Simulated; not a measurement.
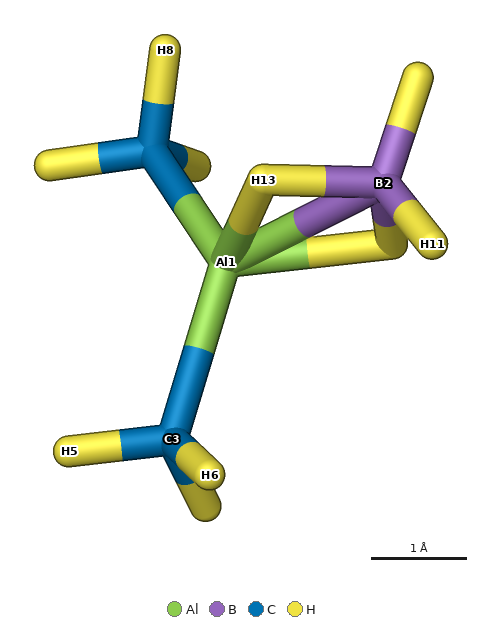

**Figure 1.** The starting structure (stick view, seen at a tilt; atoms are numbered from 1 in the order of the input). Sticks mark near contacts.

Run report: C2H10AlB, geometry relaxation (part 1 of 2)

C2H10AlB, computed with RKS B3LYP-D4/def2-SVP.

The geometry: GFN2-xTB start. Figures and captions count atoms from 1; the log counts them from 0 in places.

The program's output
```
Functional definition: B3LYP
  name "B3LYP"
  cite "Stephens, Devlin, Chabalowski & Frisch, J. Phys. Chem. 98, 11623 (1994) doi:10.1021/j100096a001"
  cite "Becke, Phys. Rev. A 38, 3098 (1988) doi:10.1103/PhysRevA.38.3098"
  cite "Lee, Yang & Parr, Phys. Rev. B 37, 785 (1988) doi:10.1103/PhysRevB.37.785"
  cite "Vosko, Wilk & Nusair, Can. J. Phys. 58, 1200 (1980) doi:10.1139/p80-159"
  parameter a0 = 0.2
  parameter ax = 0.72
  parameter ac = 0.81
  exchange = (1 - a0 - ax)*slater_x + ax*b88_x + a0*exact_x
  correlation = (1 - ac)*vwn_rpa_c + ac*lyp_c
these checks for a lower state are left out or cut short: stability, starts, cluster_reference, orbital_swaps, neighbouring_geometries, increment
1207 factors; integrals over basis functions are off by at most 3.9e-4 eV
mean field evaluation 1: about -9495.1263 eV, gradient 6.9e1 eV
mean field evaluation 2: about -9490.7224 eV, gradient 7.6e1 eV
mean field evaluation 4: about -9507.5425 eV, gradient 2.6e0 eV
mean field evaluation 8: about -9507.5781 eV, gradient 4.4e-2 eV
mean field evaluation 16: about -9507.5781 eV, gradient 2.4e-6 eV
mean field -9507.57809291 eV, -349.3970504465 hartree, gradient 2.4e-6 eV, S^2 0.000000; 0 other end points of the search recorded, 0 dependent functions left out
the calculation of the forces begins
reference -9507.57837616 eV, -349.3970608559 hartree; 20, 20 occupied and 90, 90 virtual orbitals, 1207 factors
relax step   1: F+E_penalty+E_count = -9507.93277637 eV  Δ(F+E_penalty+E_count) = +0.000e0 eV  max|allowed force component| = 7.235e-1 eV/Å  Δτ_max = 0.0000 Å  (14 SCF iters, accepted)
these checks for a lower state are left out or cut short: stability, starts, cluster_reference, orbital_swaps, neighbouring_geometries, increment
1207 factors; integrals over basis functions are off by at most 4.0e-4 eV
mean field -9507.64070632 eV, -349.3993514469 hartree, gradient 1.0e-6 eV, S^2 0.000000; 0 other end points of the search recorded, 0 dependent functions left out
[... from here on the field's lines of each further geometry are left out, up to the last ...]
relax step   2: F+E_penalty+E_count = -9508.00147490 eV  Δ(F+E_penalty+E_count) = -6.870e-2 eV  max|allowed force component| = 1.920e-1 eV/Å  Δτ_max = 0.0723 Å  (18 SCF iters, accepted)
relax step   3: F+E_penalty+E_count = -9508.00773507 eV  Δ(F+E_penalty+E_count) = -6.260e-3 eV  max|allowed force component| = 3.376e-2 eV/Å  Δτ_max = 0.0356 Å  (19 SCF iters, accepted)
relax step   4: F+E_penalty+E_count = -9508.00855213 eV  Δ(F+E_penalty+E_count) = -8.171e-4 eV  max|allowed force component| = 2.059e-2 eV/Å  Δτ_max = 0.0300 Å  (18 SCF iters, accepted)
relax step   5: F+E_penalty+E_count = -9508.00947112 eV  Δ(F+E_penalty+E_count) = -9.190e-4 eV  max|allowed force component| = 1.089e-1 eV/Å  Δτ_max = 0.0850 Å  (16 SCF iters, accepted)
relax step   6: F+E_penalty+E_count = -9508.01029388 eV  Δ(F+E_penalty+E_count) = -8.228e-4 eV  max|allowed force component| = 7.560e-2 eV/Å  Δτ_max = 0.0236 Å  (18 SCF iters, accepted)
relax step   7: F+E_penalty+E_count = -9508.01134561 eV  Δ(F+E_penalty+E_count) = -1.052e-3 eV  max|allowed force component| = 3.800e-2 eV/Å  Δτ_max = 0.0596 Å  (17 SCF iters, accepted)
relax step   8: F+E_penalty+E_count = -9508.01151379 eV  Δ(F+E_penalty+E_count) = -1.682e-4 eV  max|allowed force component| = 9.565e-2 eV/Å  Δτ_max = 0.0755 Å  (17 SCF iters, accepted)
relax step   9: F+E_penalty+E_count = -9508.01204845 eV  Δ(F+E_penalty+E_count) = -5.347e-4 eV  max|allowed force component| = 3.193e-2 eV/Å  Δτ_max = 0.0088 Å  (12 SCF iters, accepted)
relax step  10: F+E_penalty+E_count = -9508.01218117 eV  Δ(F+E_penalty+E_count) = -1.327e-4 eV  max|allowed force component| = 1.257e-3 eV/Å  Δτ_max = 0.0126 Å  (12 SCF iters, accepted)
relax step  11: F+E_penalty+E_count = -9508.01227795 eV  Δ(F+E_penalty+E_count) = -9.678e-5 eV  max|allowed force component| = 4.548e-3 eV/Å  Δτ_max = 0.0267 Å  (18 SCF iters, accepted)
the calculation of the forces begins
reference -9507.65084172 eV, -349.3997239162 hartree; 20, 20 occupied and 90, 90 virtual orbitals, 1207 factors
relax step  12: F+E_penalty+E_count = -9508.01229825 eV  Δ(F+E_penalty+E_count) = -2.030e-5 eV  max|allowed force component| = 3.040e-2 eV/Å  Δτ_max = 0.0417 Å  (18 SCF iters, accepted)
these checks for a lower state are left out or cut short: stability, starts, cluster_reference, orbital_swaps, neighbouring_geometries, increment
1207 factors; integrals over basis functions are off by at most 4.3e-4 eV
mean field evaluation 96: about -9507.6506 eV, gradient 2.2e-4 eV
mean field -9507.65059913 eV, -349.3997150010 hartree, gradient 7.1e-7 eV, S^2 0.000000; 0 other end points of the search recorded, 0 dependent functions left out
the calculation of the forces begins
reference -9507.65088111 eV, -349.3997253637 hartree; 20, 20 occupied and 90, 90 virtual orbitals, 1207 factors
relax step  13: F+E_penalty+E_count = -9508.01233926 eV  Δ(F+E_penalty+E_count) = -4.100e-5 eV  max|allowed force component| = 5.262e-3 eV/Å  Δτ_max = 0.0065 Å  (12 SCF iters, accepted)
```

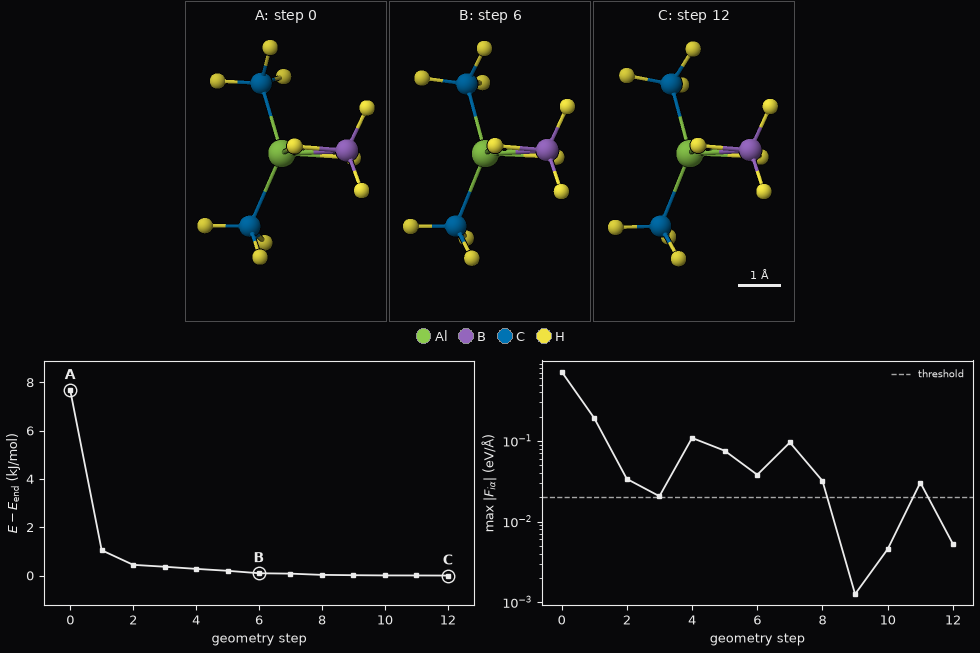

**Figure 2.** Frames of the relaxation (ball-and-stick view, seen at a tilt) above the curves, on which the letters mark them (the first geometry is step 0 here and step 1 in the log).

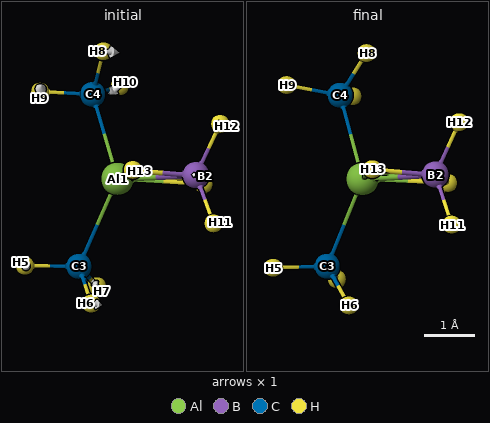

**Figure 3.** Before (left) and after (right) the relaxation, at one scale (ball-and-stick view, seen at a tilt). The white arrows give the displacements, at true length. The energy falls by 7.68 kJ/mol in 12 geometry steps. Largest force component: 0.72 eV/Å at the start, 0.0053 eV/Å at the end. The largest move after the best rigid fit is that of H8, 0.41 Å. Largest moves by element: H 0.41 Å, B 0.11 Å, C 0.07 Å, Al 0.03 Å. Distances before and after: Al1–B2 2.247 → 2.200 Å, Al1–C3 1.984 → 1.951 Å, B2–H11 1.177 → 1.207 Å, C3–H5 1.096 → 1.104 Å. Among the angles that change: H13–B2–H14 104.0° → 107.4°, Al1–H14–B2 93.0° → 90.5°, C3–Al1–C4 124.7° → 127.1°. (Atoms are counted from 1 in the order of the input.)

```
Total energy: -9508.01262124 eV, -349.4130190681 hartree
Atom 0 at     0.124649    -0.104052     0.088185 Å, force     0.000520    -0.000591     0.000364 eV/Å
Atom 1 at    -1.359857     1.132293    -0.963746 Å, force    -0.001467     0.000605    -0.000988 eV/Å
Atom 2 at    -0.292671    -0.581072     1.933182 Å, force    -0.000328    -0.000138     0.001036 eV/Å
Atom 3 at     1.715137    -0.603536    -0.925030 Å, force     0.003815    -0.001483    -0.001368 eV/Å
Atom 4 at    -0.350756    -1.676794     2.057875 Å, force     0.000362     0.000982     0.000170 eV/Å
Atom 5 at    -1.251596    -0.154804     2.269293 Å, force     0.001018    -0.000352    -0.000393 eV/Å
Atom 6 at     0.492817    -0.228276     2.624486 Å, force    -0.001153    -0.000332    -0.000231 eV/Å
Atom 7 at     1.692505    -0.217840    -1.957095 Å, force     0.000600    -0.001525     0.004271 eV/Å
Atom 8 at     1.826882    -1.700929    -0.978370 Å, force    -0.000148     0.005262    -0.000404 eV/Å
Atom 9 at     2.631205    -0.218305    -0.443087 Å, force    -0.003925    -0.002375    -0.002931 eV/Å
Atom 10 at    -2.367246     1.479443    -0.395701 Å, force     0.000112     0.000048     0.000038 eV/Å
Atom 11 at    -1.167844     1.463822    -2.108832 Å, force     0.000143     0.000010     0.000037 eV/Å
Atom 12 at    -1.327093    -0.151526    -0.929195 Å, force    -0.000059    -0.000627    -0.000048 eV/Å
Atom 13 at    -0.366112     1.561577    -0.271965 Å, force     0.000513     0.000517     0.000449 eV/Å
Dipole moment:     0.286141    -0.238269     0.202692 e Å
Checks for a lower state left out: stability, starts, cluster_reference, orbital_swaps, neighbouring_geometries, increment
```

Trajectory as extended XYZ (Å, eV, eV/Å), 13 frames, from step=1 to step=13
```
14
Properties=species:S:1:pos:R:3:forces:R:3 step=1 energy=-9507.93278
Al    0.1017   -0.1102    0.0716    0.2356  -0.1601   0.1774
B    -1.3585    1.2492   -0.9618    0.7235  -0.6719   0.4675
C    -0.3034   -0.6511    1.9372   -0.1501   0.1970  -0.4333
C     1.7209   -0.6567   -0.9364   -0.4582   0.1623   0.0314
H    -0.1529   -1.7210    2.1223    0.0960  -0.2706  -0.1181
H    -1.3441   -0.4317    2.2055   -0.2211   0.0799   0.0020
H     0.3165   -0.1313    2.6774    0.2390   0.2028   0.0665
H     1.5707   -0.6072   -2.0218   -0.0961   0.0501  -0.2131
H     2.0453   -1.6790   -0.7105   -0.0501  -0.2496   0.1647
H     2.5841   -0.0152   -0.7224    0.1423   0.2412   0.1501
H    -2.3340    1.6225   -0.4183   -0.5760   0.1745   0.4158
H    -1.1458    1.5945   -2.0689    0.2020   0.1544  -0.6454
H    -1.3545   -0.0409   -0.9377   -0.1297  -0.0851  -0.0895
H    -0.3459    1.5781   -0.2361    0.0429   0.1750   0.0240
14
Properties=species:S:1:pos:R:3:forces:R:3 step=2 energy=-9508.00147
Al    0.1132   -0.1204    0.0820    0.0550  -0.0564   0.0465
B    -1.3160    1.2038   -0.9349    0.1849  -0.1919   0.1190
C    -0.3279   -0.6297    1.9249    0.0212   0.0490  -0.1562
C     1.6988   -0.6366   -0.9522   -0.1422   0.0303   0.0792
H    -0.1798   -1.7100    2.0852    0.0139  -0.0502   0.0207
H    -1.3677   -0.3875    2.1983    0.0004   0.0170  -0.0377
H     0.3281   -0.1093    2.6434    0.0394   0.0073   0.0252
H     1.5469   -0.5561   -2.0409   -0.0378   0.0181   0.0127
H     1.9985   -1.6728   -0.7270    0.0347  -0.0440   0.0029
H     2.5580    0.0074   -0.6980    0.0344   0.0158   0.0266
H    -2.3064    1.5744   -0.3720   -0.1827   0.0784   0.0901
H    -1.0922    1.5485   -2.0609    0.0231   0.0716  -0.1920
H    -1.3432   -0.0886   -0.9327    0.0353   0.1224   0.0218
H    -0.3103    1.5767   -0.2152   -0.0796  -0.0675  -0.0589
14
Properties=species:S:1:pos:R:3:forces:R:3 step=3 energy=-9508.00773
Al    0.1129   -0.1235    0.0830    0.0215  -0.0208   0.0180
B    -1.3189    1.1975   -0.9383    0.0259  -0.0338   0.0179
C    -0.3181   -0.6287    1.9189   -0.0064   0.0189  -0.0222
C     1.6951   -0.6365   -0.9398   -0.0233   0.0065  -0.0008
H    -0.1891   -1.7131    2.0801   -0.0059   0.0117   0.0083
H    -1.3529   -0.3631    2.1914    0.0193  -0.0066   0.0056
H     0.3536   -0.1192    2.6332   -0.0068  -0.0157  -0.0024
H     1.5425   -0.5247   -2.0263    0.0134  -0.0007   0.0223
H     1.9877   -1.6817   -0.7391    0.0042   0.0191  -0.0135
H     2.5583   -0.0037   -0.6643   -0.0038  -0.0179  -0.0034
H    -2.3173    1.5716   -0.3722   -0.0053   0.0070  -0.0055
H    -1.0962    1.5458   -2.0727   -0.0089   0.0065  -0.0023
H    -1.3407   -0.0888   -0.9321   -0.0013   0.0276  -0.0028
H    -0.3169    1.5680   -0.2218   -0.0226  -0.0018  -0.0191
14
Properties=species:S:1:pos:R:3:forces:R:3 step=4 energy=-9508.00855
Al    0.1135   -0.1253    0.0839    0.0003  -0.0007   0.0008
B    -1.3211    1.1910   -0.9403   -0.0082   0.0022  -0.0039
C    -0.3165   -0.6252    1.9197   -0.0034   0.0080   0.0107
C     1.6955   -0.6339   -0.9383    0.0105   0.0018  -0.0131
H    -0.2052   -1.7118    2.0806   -0.0064   0.0108   0.0023
H    -1.3446   -0.3425    2.1997    0.0136  -0.0053   0.0011
H     0.3681   -0.1291    2.6312   -0.0064  -0.0123  -0.0058
H     1.5526   -0.4967   -2.0231    0.0079  -0.0021   0.0206
H     1.9779   -1.6860   -0.7596   -0.0021   0.0177  -0.0101
H     2.5639   -0.0169   -0.6433   -0.0096  -0.0170  -0.0019
H    -2.3212    1.5656   -0.3753    0.0137  -0.0040  -0.0092
H    -1.1017    1.5395   -2.0762   -0.0056  -0.0035   0.0152
H    -1.3405   -0.0933   -0.9325   -0.0014  -0.0028  -0.0017
H    -0.3208    1.5646   -0.2264   -0.0030   0.0071  -0.0050
```

Timing: the B3LYP-D4/def2-SVP relaxation behind this (14 atoms in its input) took 29 s on 2 threads of Arm Neoverse V1. Command: `dft run in.yaml --threads 2 --pin off --events-out ev --progress --plain --max-ram 4352MiB`. The host was shared, so the time is rough. The program was a development build.
